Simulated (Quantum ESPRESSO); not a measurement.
# Phonon branches of MgS

Niningerite (MgS) in the cubic space group Fm3̄m, with a = 5.132 Å. The phonons were computed with LDA in Quantum ESPRESSO by linear response on a 4 × 4 × 4 mesh of wavevectors (a plane-wave cutoff of 1143 eV and 8 × 8 × 8 k-points), at the computed lattice constants.

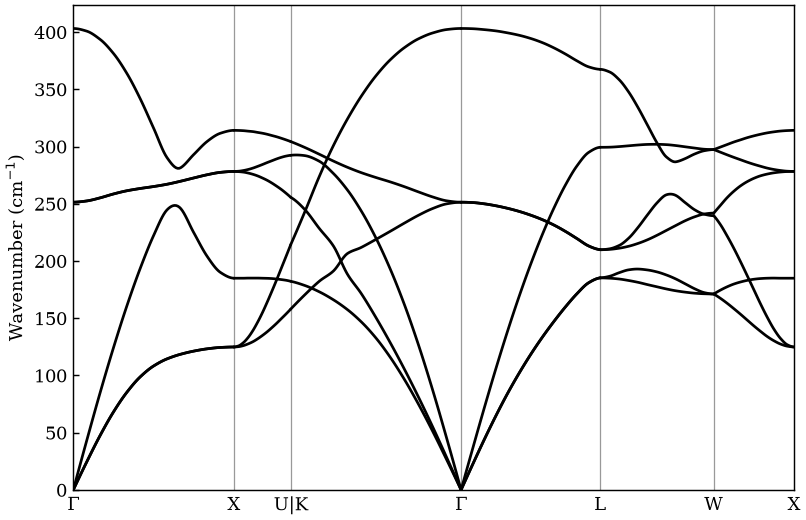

The primitive cell holds two atoms, which makes six branches: three acoustic ones and three optical ones. The top of the dispersion is 403 cm⁻¹, reached at Γ. Along Γ–X, for example, the two lowest branches coincide: they are the transverse acoustic pair, which reaches 125 cm⁻¹ at X. The slopes of the acoustic branches next to Γ give speeds of sound towards X of 4.5 km/s for the two transverse waves and 7.9 km/s for the longitudinal one.

| point | frequencies (cm⁻¹) |
| --- | --- |
| Γ | 0.0 (3×), 251 (2×), 403 |
| X | 125 (2×), 185, 278 (2×), 314 |
| U, K | 158, 182, 214, 256, 292, 304 |
| L | 185 (2×), 210 (2×), 299, 368 |
| W | 171 (2×), 240, 242, 297 (2×) |

Measured cost of this study's runs, whether or not they are used above (LDA, MgS, 2 atoms, k-mesh 8×8×8, cutoff 84 Ry), on shared hosts:

| program | run | q-mesh | hardware | wall time |
| --- | --- | --- | --- | --- |
| Quantum ESPRESSO's pw.x | SCF | – | 4 MPI ranks of Intel Xeon Platinum 8559C (Emerald Rapids) | 5.4 s |
| Quantum ESPRESSO's ph.x | phonons by linear response | 4×4×4 | 4 MPI ranks of Intel Xeon Platinum 8559C (Emerald Rapids) | 27 min |
| Quantum ESPRESSO's matdyn.x | phonon dispersion | 4×4×4 | 1 thread of Intel Xeon Platinum 8559C (Emerald Rapids) | 0.71 s |

Each time is that of one step. Some steps read the files of earlier runs, which need not all be listed here.

[This study's Quantum ESPRESSO runs used version 7.5.]
